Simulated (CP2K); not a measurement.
**revPBE-D3(BJ)/TZV2P-MOLOPT-PBE-GTH (core potential) run of C3H5Cl (SMILES C/C=C/Cl)**

Aim: the energy of C3H5Cl. 

Program for the calculation: CP2K 2026.2.

4 further runs of the same task are left out: 1 that didn't finish, 3 set aside as unsound or not needed.

**The experiment to reproduce.**

From NIST CCCBDB, for the gas: dipole moment 1.97 D.

The runs below are set against these values where they give the same quantity.

### Step 1. The molecule

The species is C3H5Cl (9 atoms), meant as a singlet with charge 0. SMILES: `C/C=C/Cl`. Geometry: relaxed at PBE0-D4/def2-TZVP.

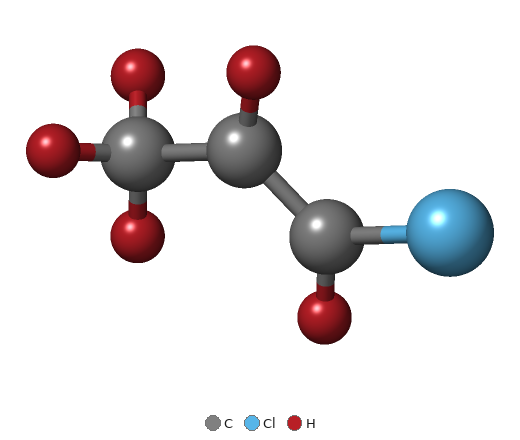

The structure, seen from a chosen angle (carbon grey, chlorine blue, hydrogen red).

### Step 2. A single-point energy at revPBE-D3(BJ)/TZV2P-MOLOPT-PBE-GTH (core potential)

qs.inp

```
&GLOBAL
    PROJECT_NAME qs
    RUN_TYPE ENERGY
    PRINT_LEVEL MEDIUM
&END GLOBAL

&FORCE_EVAL
    METHOD QUICKSTEP
    &DFT
        BASIS_SET_FILE_NAME BASIS_MOLOPT_UZH
        POTENTIAL_FILE_NAME POTENTIAL_UZH
        &QS
            METHOD GPW
            EPS_DEFAULT 1.0E-10
        &END QS
        ! real-space grids
        &MGRID
            CUTOFF 400
            REL_CUTOFF 50
            NGRIDS 4
        &END MGRID
        &POISSON
            PERIODIC NONE
            POISSON_SOLVER MULTIPOLE
        &END POISSON
        ! self-consistent field
        &SCF
            SCF_GUESS ATOMIC
            EPS_SCF 1.0E-06
            MAX_SCF 150
            ADDED_MOS 10
            &DIAGONALIZATION
                ALGORITHM STANDARD
            &END DIAGONALIZATION
            &MIXING
                METHOD DIRECT_P_MIXING
                ALPHA 0.4
            &END MIXING
        &END SCF
        &XC
            &XC_FUNCTIONAL
                &PBE
                    PARAMETRIZATION REVPBE
                &END PBE
            &END XC_FUNCTIONAL
            &VDW_POTENTIAL
                POTENTIAL_TYPE PAIR_POTENTIAL
                &PAIR_POTENTIAL
                    TYPE DFTD3(BJ)
                    PARAMETER_FILE_NAME dftd3.dat
                    REFERENCE_FUNCTIONAL revPBE
                    R_CUTOFF 15
                &END PAIR_POTENTIAL
            &END VDW_POTENTIAL
        &END XC
        ! extra output
        &PRINT
            &MOMENTS
                PERIODIC F
                REFERENCE COM
                MAX_MOMENT 1
            &END MOMENTS
            &MO ON
                ENERGIES T
                OCCUPATION_NUMBERS T
                NDIGITS 6
                &EACH
                    QS_SCF 0
                &END EACH
                ADD_LAST NUMERIC
            &END MO
            &HIRSHFELD OFF
            &END HIRSHFELD
        &END PRINT
    &END DFT
    &SUBSYS
        ! box in angstrom
        &CELL
            ABC 8.7 11.3 10
            PERIODIC NONE
        &END CELL
        &COORD
            C      0.174030     1.081720    -0.481760
            C      0.079560    -0.394680    -0.311190
            C     -0.271700    -0.974230     0.824660
            Cl    -0.380880    -2.682470     1.023190
            H     -0.499480     1.426620    -1.272190
            H     -0.080490     1.611010     0.438130
            H      1.185800     1.376040    -0.776810
            H      0.312930    -1.019920    -1.168380
            H     -0.519780    -0.424080     1.724330
        &END COORD
        &TOPOLOGY
            &CENTER_COORDINATES
            &END CENTER_COORDINATES
        &END TOPOLOGY
        &KIND C
            BASIS_SET TZV2P-MOLOPT-PBE-GTH-q4
            POTENTIAL GTH-PBE-q4
        &END KIND
        &KIND Cl
            BASIS_SET TZV2P-MOLOPT-PBE-GTH-q7
            POTENTIAL GTH-PBE-q7
        &END KIND
        &KIND H
            BASIS_SET TZV2P-MOLOPT-PBE-GTH-q1
            POTENTIAL GTH-PBE-q1
        &END KIND
    &END SUBSYS
&END FORCE_EVAL
```

Launch:

```bash
OMP_NUM_THREADS=1 cp2k.psmp -i qs.inp -o qs.out
```

The log of the run:

```text
CP2K| version string:                                       CP2K version 2026.2
 CP2K| Input file name                                                    qs.inp

 GLOBAL| Basis set file name                                    BASIS_MOLOPT_UZH
 GLOBAL| Potential file name                                       POTENTIAL_UZH
 GLOBAL| Coordinate file name                                      __STD_INPUT__
 GLOBAL| Method name                                                        CP2K
 GLOBAL| Project name                                                         qs
 GLOBAL| Run type                                                         ENERGY
 GLOBAL| FFT library                                                       FFTW3
 GLOBAL| Diagonalization library                                       ScaLAPACK
 GLOBAL| Global print level                                               MEDIUM
 GLOBAL| Total number of message passing processes                             1
 GLOBAL| Number of threads for this process                                    1
 GLOBAL| CPU model name                                                  UNKNOWN

 CELL| Volume [angstrom^3]:                                           983.100000
 CELL| Vector a [angstrom]:       8.700     0.000     0.000   |a| =     8.700000
 CELL| Vector b [angstrom]:       0.000    11.300     0.000   |b| =    11.300000
 CELL| Vector c [angstrom]:       0.000     0.000    10.000   |c| =    10.000000
 CELL| Angle (b,c), alpha [degree]:                                    90.000000
 CELL| Angle (a,c), beta  [degree]:                                    90.000000
 CELL| Angle (a,b), gamma [degree]:                                    90.000000
 CELL| Numerically orthorhombic:                                             YES
 CELL| Periodicity                                                          NONE

 GENERATE|  Preliminary Number of Bonds generated:                             0
 GENERATE|  Achieved consistency in connectivity generation.

 PW_GRID| Information for grid number                                          1
 PW_GRID| Cutoff [a.u.]                                                     24.9
 PW_GRID| spherical cutoff:                                                   NO
 PW_GRID|   Bounds   1              0      49                Points:          50
 PW_GRID|   Bounds   2              0      49                Points:          50
 PW_GRID|   Bounds   3              0      49                Points:          50
 PW_GRID| Volume element (a.u.^3)  0.5307E-01     Volume (a.u.^3)      6634.2877
 PW_GRID| Grid span                                                    HALFSPACE

 DFT| Spin restricted Kohn-Sham (RKS) calculation                            RKS
 DFT| Multiplicity                                                             1
 DFT| Number of spin states                                                    1
 DFT| Charge                                                                   0
 DFT| Self-interaction correction (SIC)                                       NO
 DFT| Cutoffs: density                                              1.000000E-10
 DFT|          gradient                                             1.000000E-10
 DFT|          tau                                                  1.000000E-10
 DFT|          cutoff_smoothing_range                               0.000000E+00
 DFT| XC density smoothing                                                  NONE
 DFT| XC derivatives                                                          PW

 FUNCTIONAL| PBE:

 vdW POTENTIAL|                                                   Pair Potential
 vdW POTENTIAL|          DFT-D3 (Version 3.1)
 vdW POTENTIAL|          Potential Form: S. Grimme et al, JCP 132: 154104 (2010)
 vdW POTENTIAL|          BJ Damping: S. Grimme et al, JCC 32: 1456 (2011)
 vdW POTENTIAL|          Cutoff Radius [Bohr]:                             28.35
 vdW POTENTIAL|          s6 Scaling Factor:                               1.0000
 vdW POTENTIAL|          a1 Damping Factor:                               0.5238
 vdW POTENTIAL|          s8 Scaling Factor:                               2.3550
 vdW POTENTIAL|          a2 Damping Factor:                               3.5016
 vdW POTENTIAL|          Cutoff for CN calculation:                   0.1000E-05

 QS| Method:                                                                 GPW
 QS| Density plane wave grid type                        NON-SPHERICAL FULLSPACE
 QS| Number of grid levels:                                                    4
 QS| Density cutoff [a.u.]:                                                200.0
 QS| Multi grid cutoff [a.u.]: 1) grid level                               200.0
 QS|                           2) grid level                                66.7
 QS|                           3) grid level                                22.2
 QS|                           4) grid level                                 7.4
 QS| Grid level progression factor:                                          3.0
 QS| Relative density cutoff [a.u.]:                                        25.0
 QS| Interaction thresholds: eps_pgf_orb:                                1.0E-05
 QS|                         eps_filter_matrix:                          0.0E+00
 QS|                         eps_core_charge:                            1.0E-12
 QS|                         eps_rho_gspace:                             1.0E-10
 QS|                         eps_rho_rspace:                             1.0E-10
 QS|                         eps_gvg_rspace:                             1.0E-05
 QS|                         eps_ppl:                                    1.0E-02
[... 139 lines left out ...]
  Step     Update method      Time    Convergence         Total energy    Change
[... 1 line left out ...]
  Decoupling Energy:                                               0.0000248742
[... 1 line left out ...]
  Decoupling Energy:                                               0.0000572608
[... 1 line left out ...]
  Decoupling Energy:                                              -0.0000003931
[... 1 line left out ...]
  Decoupling Energy:                                               0.0000009000
[... 1 line left out ...]
  Decoupling Energy:                                               0.0000051921
[... 1 line left out ...]
  Decoupling Energy:                                               0.0000080158
[... 1 line left out ...]
  Decoupling Energy:                                               0.0000108592
[... 1 line left out ...]
  Decoupling Energy:                                               0.0000146128
[... 1 line left out ...]
  Decoupling Energy:                                               0.0000144408
[... 1 line left out ...]
  Decoupling Energy:                                               0.0000143924
[... 1 line left out ...]
  Decoupling Energy:                                               0.0000143434
[... 1 line left out ...]
  Decoupling Energy:                                               0.0000143492
[... 1 line left out ...]
  Decoupling Energy:                                               0.0000143421
[... 1 line left out ...]
  Decoupling Energy:                                               0.0000143441
[... 1 line left out ...]
  Decoupling Energy:                                               0.0000143450
[... 2 lines left out ...]
  *** SCF run converged in    15 steps ***

  Electronic density on regular grids:        -24.0000000000        0.0000000000
  Core density on regular grids:               23.9999999981       -0.0000000019
  Total charge density on r-space grids:       -0.0000000019
  Total charge density g-space grids:          -0.0000000019

  Overlap energy of the core charge distribution:               0.00000279737766
  Self energy of the core charge distribution:                -80.72834211245873
  Core Hamiltonian energy:                                     22.80932538348682
  Hartree energy:                                              32.85004293518054
  Exchange-correlation energy:                                 -9.98674277253322
  Dispersion energy:                                           -0.01628468624566

  Total energy:                                               -35.07199845519258

 MO| EIGENVALUES AND OCCUPATION NUMBERS
 MO|
 MO|  Index      Eigenvalue [a.u.]        Eigenvalue [eV]             Occupation
 MO|      1              -0.799183             -21.746867               2.000000
 MO|      2              -0.713493             -19.415126               2.000000
 MO|      3              -0.613806             -16.702510               2.000000
[... 18 lines of this table left out ...]
 MO|     22               0.152234               4.142500               0.000000
 MO| Sum:                                                              24.000000
 MO| E(Fermi):           -0.215832 a.u.         -5.873087 eV
 MO| Band gap:            0.185582 a.u.          5.049938 eV

 !-----------------------------------------------------------------------------!
                     Mulliken Population Analysis

 #  Atom  Element  Kind  Atomic population                           Net charge
       1     C        1          3.900789                              0.099211
       2     C        1          3.776753                              0.223247
       3     C        1          3.812909                              0.187091
[... 5 lines of this table left out ...]
       9     H        3          1.011453                             -0.011453
 # Total charge                             24.000000                  0.000000

 !-----------------------------------------------------------------------------!

 ELECTRIC/MAGNETIC MOMENTS
  Reference Point [Bohr]              7.26211493      9.32960510      9.90035743
  Charges
    Electronic=    -24.00000000    Core=    24.00000000    Total=     0.00000000
  Dipoles are based on the traditional operator.
  Dipole moment [Debye]
    X=  0.2192150E+00 Y=  0.1801259E+01 Z= -0.5489818E+00  Total=      1.8957774

 ENERGY| Total FORCE_EVAL ( QS ) energy [hartree]            -35.071998455192585

 MEMORY| Estimated peak process memory [MiB]                                 791

 -------------------------------------------------------------------------------
 ----                             MULTIGRID INFO                            ----
 -------------------------------------------------------------------------------
 count for grid        1:          19224          cutoff [a.u.]          200.00
 count for grid        2:          18992          cutoff [a.u.]           66.67
 count for grid        3:           8613          cutoff [a.u.]           22.22
 count for grid        4:           3866          cutoff [a.u.]            7.41
 total gridlevel count  :          50695

 -------------------------------------------------------------------------------
 -                                                                             -
 -                                T I M I N G                                  -
 -                                                                             -
 -------------------------------------------------------------------------------
 SUBROUTINE                       CALLS  ASD         SELF TIME        TOTAL TIME
                                MAXIMUM       AVERAGE  MAXIMUM  AVERAGE  MAXIMUM
 CP2K                                 1  1.0    0.103    0.103   15.696   15.696
 qs_energies                          1  2.0    0.000    0.000   15.220   15.220
 scf_env_do_scf                       1  3.0    0.000    0.000   14.908   14.908
 scf_env_do_scf_inner_loop           15  4.0    0.001    0.001   14.907   14.907
 qs_ks_update_qs_env                 15  5.0    0.000    0.000   12.613   12.613
 rebuild_ks_matrix                   15  6.0    0.000    0.000   12.612   12.612
 qs_ks_build_kohn_sham_matrix        15  7.0    0.001    0.001   12.612   12.612
 qs_vxc_create                       15  8.0    0.000    0.000    9.502    9.502
 xc_vxc_pw_create                    15  9.0    0.119    0.119    9.502    9.502
 fft_wrap_pw1pw2                    261 10.3    0.003    0.003    7.492    7.492
 fft_wrap_pw1pw2_200                168 11.8    0.059    0.059    7.226    7.226
 xc_rho_set_and_dset_create          15 10.0    0.082    0.082    6.170    6.170
 fft3d_s                            262 12.3    4.681    4.681    4.689    4.689
 xc_functional_eval                  15 11.0    0.000    0.000    4.327    4.327
 pbe_lda_eval                        15 12.0    4.326    4.326    4.326    4.326
 -------------------------------------------------------------------------------

 -------------------------------------------------------------------------------
```

Wall time 16 s (1 thread of Arm Neoverse V2, shared host); peak memory 0.77 GiB.

### Step 3. Outcome

Level: revPBE-D3(BJ)/TZV2P-MOLOPT-PBE-GTH (core potential).

| quantity | value |
| --- | --- |
| total energy | -35.07200 Eh |
| dipole moment | 1.90 D |
| HOMO energy | -5.87 eV |
| LUMO energy | -0.82 eV |
| HOMO–LUMO gap | 5.05 eV |
| dispersion energy | -42.76 kJ/mol |

Experiment gives 1.97 D for the dipole moment (NIST CCCBDB), so the computed value is 0.07 D (4 %) too low.
